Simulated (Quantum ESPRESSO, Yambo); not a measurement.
# AlAs (F-43m): Bethe-Salpeter spectra with Yambo, part 2 of 3

Wanted: excitons and ε₂ of AlAs (F-43m), with cost.

Quantum ESPRESSO 7.5 and Yambo 5.3.0; PBE and many-body steps on it, plane waves. Known limits of the many-body steps: not at the basis limit; exchange with frozen shells missing; no spin-orbit coupling; coarse k mesh; bindings not settled in the k mesh.

So far. Step 4 (Screening and self-energy, 4×4×4 mesh, 111 bands …): The gap on the mesh goes from 1.44 eV to 2.49 eV, a correction of +1.05 eV. Step 5 (Excitons): The lowest state lies at 2.952 eV, 0.175 eV under the direct gap.

### Step 6. Levels from G0W0

This step: Bethe-Salpeter equation on PBE with G0W0 levels, plane waves, norm-conserving pseudopotentials.

File bse4.in:

```
optics
bss
bse
em1s
dipoles
rim_cut
RandQpts= 1000000
RandGvec= 1 RL
Chimod= "HARTREE"
BSKmod= "SEX"
BSEmod= "resonant"
BSSmod= "d"
BSENGexx= 30 Ry
BSENGBlk= 6 Ry
% BSEQptR
 1 | 1 |
%
% BSEBands
 7 | 13 |
%
% BEnRange
 0 | 7 | eV
%
% BDmRange
 0.1 | 0.1 | eV
%
BEnSteps= 141
% BLongDir
 1 | 0 | 0 |
%
% BndsRnXs
 1 | 56 |
%
NGsBlkXs= 6 Ry
% LongDrXs
 1 | 1 | 1 |
%
KfnQPdb= "E < ./gw1/ndb.QP"
WRbsWF
```

Started as:

```console
> OMP_NUM_THREADS=1 mpirun -n 8 yambo -F bse4.in -J bse4,bse3_W -C bse4 > bse4.log
```

Log:

```text
 Yambo, version 5.3.0

 [02] CORE Variables Setup
 =========================

  [... cell, symmetries and grids as in the set-up ...]

  [02.05] Energies & Occupations
  ==============================

  [X] === General ===
  [X] Electronic Temperature                        :  0.000000  0.000000 [eV K]
  [X] Bosonic    Temperature                        :  0.000000  0.000000 [eV K]
  [X] Finite Temperature mode                       : no
  [X] El. density                                   :  0.39692E+24 [cm-3]
  [X] Fermi Level                                   :  6.505537 [eV]

  [X] === Gaps and Widths ===
  [X] Conduction Band Min                           :  1.436385 [eV]
  [X] Valence Band Max                              :  0.000000 [eV]
  [X] Filled Bands                                  :   9
  [X] Empty Bands                                   :   10  111
  [X] Direct Gap                                    :  2.044983 [eV]
  [X] Direct Gap localized at k                     :  1
  [X] Indirect Gap                                  :  1.436385 [eV]
  [X] Indirect Gap between kpts                     :   1   7
  [X] Last valence band width                       :  2.822646 [eV]
  [X] 1st conduction band width                     :  2.893489 [eV]

 [03] Transferred momenta grid and indexing
 ==========================================

 IBZ Q-points                                      :   8
 BZ  Q-points                                      :   64

 K/Q-points units:
 rlu = crystal or reduced units; cc = cartesian coordinates; iku = interal k-units

 Q [1]          [rlu]:  0.000000  0.000000  0.000000
 Q [2]          [rlu]:  0.81056E-17  0.81056E-17  0.25000
 Q [3]          [rlu]: -0.16211E-16 -0.16211E-16 -0.50000
[...]
[K+QP] Valence Band Max                           : -0.105968E-4 [eV]
  [K+QP] Filled Bands                               :   9
  [K+QP] Empty Bands                                :   10  111
  [K+QP] Direct Gap                                 :  3.127672 [eV]
  [K+QP] Direct Gap localized at k                  :  1
  [K+QP] Indirect Gap                               :  2.487751 [eV]
  [K+QP] Indirect Gap between kpts                  :   1   7
  [K+QP] Last valence band width                    :  2.778804 [eV]
  [K+QP] 1st conduction band width                  :  2.814809 [eV]

  [coarse-grid] Minimum Bare Gap        [ev]:  1.436385
  [coarse-grid] Minimum Gap Correction  [ev]:  1.051366

  Eqp @ K [1]
   -34.4569     -34.4569     -34.4569     -34.4457     -34.4457     -11.8698    -0.251337E-4   0.00000
  -0.105968E-4   3.12766      5.54190      5.54192      5.54199      10.1402      10.2930      10.2930
   12.70919  12.70919  12.70919  16.15928  25.03352  25.03352  25.03352  26.94856
  Eqp @ K [2]
[...]
Eqp @ K [3]
[...]
Eqp @ K [4]
[...]
Eqp @ K [5]
[...]
[... 2 further k-points ...]
  Eqp @ K [8]
[...]
-2.77881   5.30255   6.81123   6.88008   7.31524  11.85089  13.62320  13.84838
   15.25561  17.55605  18.30250  19.05863  19.47032  20.29297  21.31277  21.52020

 [06] Dipoles
 ============

  [06.01] Setup: observables and procedures
  =========================================

  [WARNING] [r,Vnl^pseudo] included in position and velocity dipoles.

  [WARNING] In case H contains other non local terms, these are neglected

 [07] Static Dielectric Matrix
 =============================

    [08.01.05.02] Main kernel loop
    ==============================

    [08.01.05.03] Wave-Function Phases
    ==================================

    [BSE] WF phases found       :  50.96726 [o/o]

   [08.01.06] BSE solver(s) @q1
   ============================

   [SLK-Digonalization]  Pools        :  2
   [SLK-Digonalization]  BLACS grid   :  2  2

   [08.01.07] Diago Solver @q1
   ===========================

 [11] Game Over & Game summary
```

This step gave:

```yaml
transitions_in_the_window: 768
direct_gap_of_the_transition_levels: 3.128 eV
lowest_state: 2.953 eV
first_strong_exciton_over_a_fiftieth_of_the_strongest_listed: 2.953 eV
binding_of_the_lowest_state_below_the_direct_gap: 0.1749 eV
coulomb_term_of_one_mesh_cell: 0.2011 eV
```

The binding is 0.87 times the screened Coulomb term of one mesh cell (0.20 eV), so it is not shown settled.

The lowest state lies at 2.953 eV, 0.175 eV under the direct gap.

The ε₂ has structure finer than the step of the table below, so its rows give means over 0.25 eV, whole bins alone (the curve runs from 0 to 7 eV). Peaks (eV: height): BSE 2.950: 33.2, 3.850: 95.8, 5.050: 47.0, 6.450: 15.8; no electron-hole interaction 3.150: 18.9, 4.200: 62.0, 5.300: 68.7, 6.650: 21.4.

Field along x; broadening 0.1 eV; transition window only. Limits: finite bands, cutoff and mesh; exchange with frozen shells missing; no spin-orbit coupling; coarse k mesh; exciton not shown settled in the k mesh. The ε₂ by photon energy; means over each step:

```csv
photon energy (eV),BSE,no electron-hole interaction
0.25,0.175,0.132
0.50,0.202,0.149
0.75,0.237,0.170
1.00,0.282,0.197
1.25,0.343,0.232
1.50,0.429,0.279
1.75,0.559,0.344
2.00,0.775,0.441
2.25,1.20,0.604
2.50,2.33,0.936
2.75,9.11,1.97
3.00,22.9,9.56
3.25,6.98,10.3
3.50,9.49,3.49
3.75,50.5,5.29
4.00,47.9,23.9
4.25,12.9,46.5
4.50,16.5,13.2
4.75,24.5,12.8
5.00,42.1,21.4
5.25,21.1,51.0
5.50,8.69,41.9
5.75,3.70,14.1
6.00,5.51,6.40
6.25,7.23,10.2
6.50,12.2,12.6
6.75,5.06,16.5
```

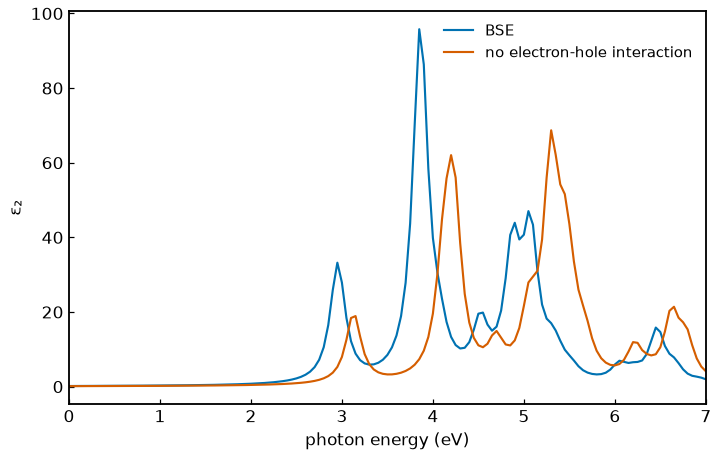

ε₂, plotted against photon energy.

### Step 7. Triplet (no exchange term)

This step: Bethe-Salpeter equation on PBE with a scissors shift, plane waves, norm-conserving pseudopotentials.

bse5.in, as its differences from bse4.in of step 6:

```diff
@@ -12,3 +12,3 @@
 BSSmod= "d"
-BSENGexx= 30 Ry
+BSENGexx= 1 RL
 BSENGBlk= 6 Ry
@@ -37,3 +37,5 @@
 %
-KfnQPdb= "E < ./gw1/ndb.QP"
+% KfnQP_E
+ 1.083 | 1.0 | 1.0 |
+%
 WRbsWF
```

Started as:

```console
> OMP_NUM_THREADS=1 mpirun -n 8 yambo -F bse5.in -J bse5,bse3_W -C bse5 > bse5.log
```

Log:

```text
 Yambo, version 5.3.0

 [02] CORE Variables Setup
 =========================

  [... cell, symmetries and grids as in the set-up ...]

  [02.05] Energies & Occupations
  ==============================

  [X] === General ===
  [X] Electronic Temperature                        :  0.000000  0.000000 [eV K]
  [X] Bosonic    Temperature                        :  0.000000  0.000000 [eV K]
  [X] Finite Temperature mode                       : no
  [X] El. density                                   :  0.39692E+24 [cm-3]
  [X] Fermi Level                                   :  6.505537 [eV]

  [X] === Gaps and Widths ===
  [X] Conduction Band Min                           :  1.436385 [eV]
  [X] Valence Band Max                              :  0.000000 [eV]
  [X] Filled Bands                                  :   9
  [X] Empty Bands                                   :   10  111
  [X] Direct Gap                                    :  2.044983 [eV]
  [X] Direct Gap localized at k                     :  1
  [X] Indirect Gap                                  :  1.436385 [eV]
  [X] Indirect Gap between kpts                     :   1   7
  [X] Last valence band width                       :  2.822646 [eV]
  [X] 1st conduction band width                     :  2.893489 [eV]

 [03] Transferred momenta grid and indexing
 ==========================================

 IBZ Q-points                                      :   8
 BZ  Q-points                                      :   64

 K/Q-points units:
 rlu = crystal or reduced units; cc = cartesian coordinates; iku = interal k-units

 Q [1]          [rlu]:  0.000000  0.000000  0.000000
 Q [2]          [rlu]:  0.81056E-17  0.81056E-17  0.25000
 Q [3]          [rlu]: -0.16211E-16 -0.16211E-16 -0.50000
[...]
[K+QP] Valence Band Max                           :  0.000000 [eV]
  [K+QP] Filled Bands                               :   9
  [K+QP] Empty Bands                                :   10  111
  [K+QP] Direct Gap                                 :  3.127983 [eV]
  [K+QP] Direct Gap localized at k                  :  1
  [K+QP] Indirect Gap                               :  2.519385 [eV]
  [K+QP] Indirect Gap between kpts                  :   1   7
  [K+QP] Last valence band width                    :  2.822646 [eV]
  [K+QP] 1st conduction band width                  :  2.893489 [eV]

  [coarse-grid] Minimum Bare Gap        [ev]:  1.436385
  [coarse-grid] Minimum Gap Correction  [ev]:  1.083000

  Eqp @ K [1]
   -34.457      -34.457      -34.457      -34.446      -34.446      -11.870     -0.76091E-09 -0.35266E-09
    0.00000   3.12798   5.37665   5.37665   5.37665   9.97486  10.12765  10.12765
   12.54386  12.54386  12.54386  15.99395  24.86819  24.86819  24.86819  26.78323
  Eqp @ K [2]
[...]
Eqp @ K [3]
[...]
Eqp @ K [4]
[...]
Eqp @ K [5]
[...]
[... 2 further k-points ...]
  Eqp @ K [8]
[...]
-2.82265   5.41287   6.72972   6.79003   7.15315  11.68879  13.46110  13.68628
   15.09352  17.39395  18.14041  18.89653  19.30823  20.13088  21.15068  21.35811

 [06] Dipoles
 ============

  [06.01] Setup: observables and procedures
  =========================================

  [WARNING] [r,Vnl^pseudo] included in position and velocity dipoles.

  [WARNING] In case H contains other non local terms, these are neglected

 [07] Static Dielectric Matrix
 =============================

    [08.01.05.02] Main kernel loop
    ==============================

    [08.01.05.03] Wave-Function Phases
    ==================================

    [BSE] WF phases found       :  50.96726 [o/o]

   [08.01.06] BSE solver(s) @q1
   ============================

   [SLK-Digonalization]  Pools        :  2
   [SLK-Digonalization]  BLACS grid   :  2  2

   [08.01.07] Diago Solver @q1
   ===========================

 [11] Game Over & Game summary
```

The lowest triplet lies at 2.921 eV; without spin-orbit coupling triplets are dark, so no spectrum is read.

### Step 8. Beyond Tamm-Dancoff

bse6.in, as its differences from bse5.in of step 7:

```diff
@@ -10,5 +10,5 @@
 BSKmod= "SEX"
-BSEmod= "resonant"
+BSEmod= "coupling"
 BSSmod= "d"
-BSENGexx= 1 RL
+BSENGexx= 30 Ry
 BSENGBlk= 6 Ry
```

Started as:

```console
> OMP_NUM_THREADS=1 mpirun -n 8 yambo -F bse6.in -J bse6,bse3_W -C bse6 > bse6.log
```

Log:

```text
 Yambo, version 5.3.0

 [02] CORE Variables Setup
 =========================

  [... cell, symmetries and grids as in the set-up ...]

  [02.05] Energies & Occupations
  ==============================

  [X] === General ===
  [X] Electronic Temperature                        :  0.000000  0.000000 [eV K]
  [X] Bosonic    Temperature                        :  0.000000  0.000000 [eV K]
  [X] Finite Temperature mode                       : no
  [X] El. density                                   :  0.39692E+24 [cm-3]
[...]
[WARNING] In case H contains other non local terms, these are neglected

 [07] Static Dielectric Matrix
 =============================

    [08.01.05.02] Main kernel loop
    ==============================

    [08.01.05.03] Wave-Function Phases
    ==================================

    [BSE] WF phases found       :  50.96726 [o/o]

   [08.01.06] BSE solver(s) @q1
   ============================

   [SLK-Digonalization]  Pools        :  2
   [SLK-Digonalization]  BLACS grid   :  2  2

   [08.01.07] Diago Solver @q1
   ===========================

   [WARNING] Parallel non-herm diag not yet implemented. Switching to LK

 [11] Game Over & Game summary
```

This step gave:

| Quantity | Value |
| --- | --- |
| transitions in the window | 768 |
| direct gap of the transition levels | 3.128 eV |
| lowest state | 2.951 eV |
| first strong exciton (over a fiftieth of the strongest listed) | 2.951 eV |
| binding of the lowest state below the direct gap | 0.1766 eV |
| Coulomb term of one mesh cell | 0.2011 eV |

The binding is 0.88 times the screened Coulomb term of one mesh cell (0.20 eV), so it is not shown settled.

The lowest state lies at 2.951 eV, 0.177 eV under the direct gap.

The ε₂ has structure finer than the step of the table below, so its rows give means over 0.25 eV, whole bins alone (the curve runs from 0 to 7 eV). Peaks (eV: height): BSE 2.950: 33.3, 3.800: 89.9, 5.000: 43.8, 6.300: 15.1; no electron-hole interaction 3.150: 19.0, 4.150: 58.5, 5.300: 72.7, 6.500: 24.3.

Field along x; broadening 0.1 eV; transition window only. Limits: finite bands, cutoff and mesh; exchange with frozen shells missing; no spin-orbit coupling; coarse k mesh; exciton not shown settled in the k mesh. Table of ε₂ by photon energy; means over each step:

| photon energy (eV) | BSE | no electron-hole interaction |
| --- | --- | --- |
| 0.25 | 0.0392 | 0.0272 |
| 0.50 | 0.0807 | 0.0556 |
| 0.75 | 0.127 | 0.0867 |
| 1.00 | 0.183 | 0.122 |
| 1.25 | 0.253 | 0.165 |
| 1.50 | 0.347 | 0.219 |
| 1.75 | 0.485 | 0.291 |
| 2.00 | 0.709 | 0.397 |
| 2.25 | 1.14 | 0.569 |
| 2.50 | 2.30 | 0.912 |
| 2.75 | 9.20 | 1.97 |
| 3.00 | 22.9 | 9.57 |
| 3.25 | 7.38 | 10.4 |
| 3.50 | 12.7 | 3.82 |
| 3.75 | 60.9 | 6.98 |
| 4.00 | 31.1 | 33.7 |
| 4.25 | 10.5 | 37.8 |
| 4.50 | 17.6 | 10.9 |
| 4.75 | 29.4 | 13.6 |
| 5.00 | 37.7 | 25.2 |
| 5.25 | 14.6 | 59.5 |
| 5.50 | 4.88 | 34.3 |
| 5.75 | 2.93 | 8.87 |
| 6.00 | 5.95 | 6.25 |
| 6.25 | 11.6 | 12.4 |
| 6.50 | 5.97 | 20.4 |
| 6.75 | 1.99 | 7.71 |

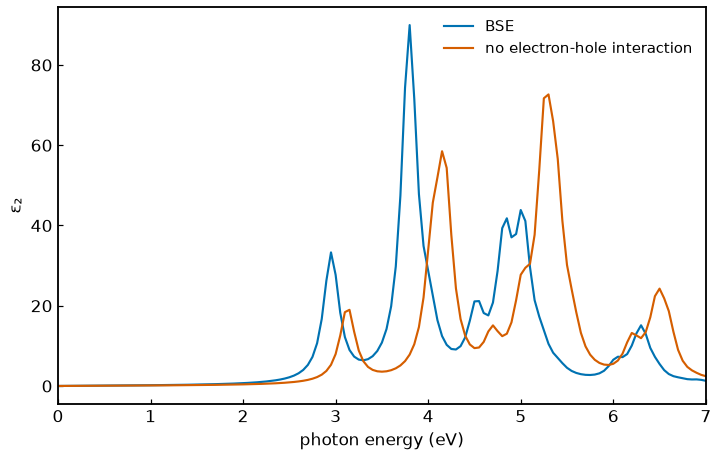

ε₂ against photon energy.

### Step 9. Finite momentum (q 2)

File bse7.in:

```
optics
bss
bse
em1s
dipoles
rim_cut
RandQpts= 1000000
RandGvec= 1 RL
Chimod= "HARTREE"
BSKmod= "SEX"
BSEmod= "resonant"
BSSmod= "d"
BSENGexx= 30 Ry
BSENGBlk= 6 Ry
% BSEQptR
 2 | 2 |
%
% BSEBands
 7 | 13 |
%
% BEnRange
 0 | 6 | eV
%
% BDmRange
 0.1 | 0.1 | eV
%
BEnSteps= 121
% BLongDir
 1 | 0 | 0 |
%
% BndsRnXs
 1 | 56 |
%
NGsBlkXs= 6 Ry
% LongDrXs
 1 | 1 | 1 |
%
% KfnQP_E
 1.083 | 1.0 | 1.0 |
%
WRbsWF
```

Started as:

```console
> OMP_NUM_THREADS=1 mpirun -n 8 yambo -F bse7.in -J bse7,bse3_W -C bse7 > bse7.log
```

Log:

```text
 Yambo, version 5.3.0

 [02] CORE Variables Setup
 =========================

  [... cell, symmetries and grids as in the set-up ...]

  [02.05] Energies & Occupations
  ==============================

  [X] === General ===
  [X] Electronic Temperature                        :  0.000000  0.000000 [eV K]
  [X] Bosonic    Temperature                        :  0.000000  0.000000 [eV K]
  [X] Finite Temperature mode                       : no
  [X] El. density                                   :  0.39692E+24 [cm-3]
[...]
=========================================

  [WARNING] [r,Vnl^pseudo] included in position and velocity dipoles.

  [WARNING] In case H contains other non local terms, these are neglected

 [07] Static Dielectric Matrix
 =============================

    [08.01.05.02] Main kernel loop
    ==============================

    [08.01.05.03] Wave-Function Phases
    ==================================

    [BSE] WF phases found       :  50.96726 [o/o]

   [08.01.06] BSE solver(s) @q2
   ============================

   [SLK-Digonalization]  Pools        :  2
   [SLK-Digonalization]  BLACS grid   :  2  2

   [08.01.07] Diago Solver @q2
   ===========================

 [11] Game Over & Game summary
```

This step gave:

| Item | Value |
| --- | --- |
| transitions in the window | 768 |
| lowest state | 3.399 eV |
| first strong exciton (over a fiftieth of the strongest listed) | 3.542 eV |

The lowest state lies at 3.399 eV.

### Step 10. Finite momentum (q 3)

bse8.in, as its differences from bse7.in of step 9:

```diff
@@ -15,3 +15,3 @@
 % BSEQptR
- 2 | 2 |
+ 3 | 3 |
 %
```

Started as:

```console
> OMP_NUM_THREADS=1 mpirun -n 8 yambo -F bse8.in -J bse8,bse3_W -C bse8 > bse8.log
```

Log:

```text
 Yambo, version 5.3.0

 [02] CORE Variables Setup
 =========================

  [... cell, symmetries and grids as in the set-up ...]

  [02.05] Energies & Occupations
  ==============================

  [X] === General ===
  [X] Electronic Temperature                        :  0.000000  0.000000 [eV K]
  [X] Bosonic    Temperature                        :  0.000000  0.000000 [eV K]
  [X] Finite Temperature mode                       : no
  [X] El. density                                   :  0.39692E+24 [cm-3]
[...]
=========================================

  [WARNING] [r,Vnl^pseudo] included in position and velocity dipoles.

  [WARNING] In case H contains other non local terms, these are neglected

 [07] Static Dielectric Matrix
 =============================

    [08.01.05.02] Main kernel loop
    ==============================

    [08.01.05.03] Wave-Function Phases
    ==================================

    [BSE] WF phases found       :  50.96726 [o/o]

   [08.01.06] BSE solver(s) @q3
   ============================

   [SLK-Digonalization]  Pools        :  2
   [SLK-Digonalization]  BLACS grid   :  2  2

   [08.01.07] Diago Solver @q3
   ===========================

 [11] Game Over & Game summary
```

Numbers from this step:

```
transitions in the window                                      : 768
lowest state                                                   : 3.037 eV
first strong exciton (over a fiftieth of the strongest listed) : 3.069 eV
```

The lowest state lies at 3.037 eV.

### Step 11. RPA with local fields (no direct term)

File bse9.in:

```
optics
bss
bse
em1s
dipoles
rim_cut
RandQpts= 1000000
RandGvec= 1 RL
Chimod= "HARTREE"
BSKmod= "HARTREE"
BSEmod= "resonant"
BSSmod= "h"
BSENGexx= 30 Ry
BSENGBlk= 6 Ry
% BSEQptR
 1 | 1 |
%
% BSEBands
 7 | 13 |
%
% BEnRange
 0 | 8 | eV
%
% BDmRange
 0.1 | 0.1 | eV
%
BEnSteps= 161
% BLongDir
 1 | 0 | 0 |
%
% BndsRnXs
 1 | 56 |
%
NGsBlkXs= 6 Ry
% LongDrXs
 1 | 1 | 1 |
%
% KfnQP_E
 1.083 | 1.0 | 1.0 |
%
BSHayTrs= -0.02
```

Started as:

```console
> OMP_NUM_THREADS=1 mpirun -n 8 yambo -F bse9.in -J bse9,bse3_W -C bse9 > bse9.log
```

Log:

```text
 Yambo, version 5.3.0

 [02] CORE Variables Setup
 =========================

  [... cell, symmetries and grids as in the set-up ...]

  [02.05] Energies & Occupations
  ==============================

  [X] === General ===
  [X] Electronic Temperature                        :  0.000000  0.000000 [eV K]
  [X] Bosonic    Temperature                        :  0.000000  0.000000 [eV K]
  [X] Finite Temperature mode                       : no
  [X] El. density                                   :  0.39692E+24 [cm-3]
[...]
[BSE] Exchange components :   893

   [08.01.06] Main kernel loop
   ===========================

  [08.02] BSE solver(s) @q1
  =========================

  [08.03] Haydock Solver in the optics basis @q1 using the hermitian scheme
  =========================================================================

  Accuracy (requested)      : -0.020000 [o/o]

  [WARNING] [EPS_extend] Possible inaccuracy in the EPS prolungation

  [WARNING] [EPS_extend] Possible inaccuracy in the EPS prolungation

  [WARNING] [EPS_extend] Possible inaccuracy in the EPS prolungation

  [WARNING] [EPS_extend] Possible inaccuracy in the EPS prolungation
  Iterations                :   47

 [11] Game Over & Game summary
```

This step gave:

| Item | Value |
| --- | --- |
| transitions in the window | 768 |
| direct gap of the transition levels | 3.128 eV |

The ε₂ has structure finer than the step of the table below, so its rows give means over 0.5 eV, whole bins alone (the curve runs from 0 to 8 eV). Peaks (eV: height): BSE 3.15: 18.2, 4.20: 58.4, 5.45: 64.5, 6.65: 29.7; no electron-hole interaction 3.15: 19.0, 4.15: 58.5, 5.30: 72.7, 6.50: 24.3.

Field along x; broadening 0.1 eV; transition window only. Limits: finite bands, cutoff and mesh; exchange with frozen shells missing; no spin-orbit coupling; coarse k mesh. Table of ε₂ by photon energy; means over each step:

```
photon energy (eV)    BSE  no electron-hole interaction
               0.5  0.138                         0.153
               1.0  0.183                         0.203
               1.5  0.258                         0.289
               2.0  0.408                         0.462
               2.5  0.892                          1.03
               3.0   8.10                          9.12
               3.5   4.21                          4.71
               4.0   25.6                          32.2
               4.5   16.9                          14.9
               5.0   15.7                          28.5
               5.5   41.6                          37.2
               6.0   7.70                          7.72
               6.5   16.2                          16.2
               7.0   6.45                          2.92
               7.5   2.01                          1.59
```

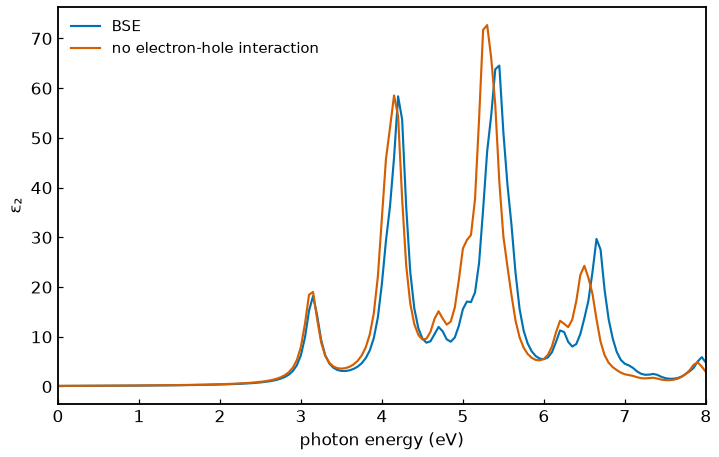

ε₂ against photon energy.

[end of part 2 of 3]

[Paths, hosts, dates, memory and timing lines, banners, echoed tables and standing remarks are left out of the program output.]

[Logs are printed without paths, hosts, clocks, repeated set-up lines and the standing remarks that a program may print on its own settings, such as how far it seeks lower states.]

[Runs of the session that timed out or met a known fault of the program may be left out.]

[Hosts, paths, dates, database ids (printed as entryN), source tags and the programs' standing remarks are cut or masked in the printed files.]
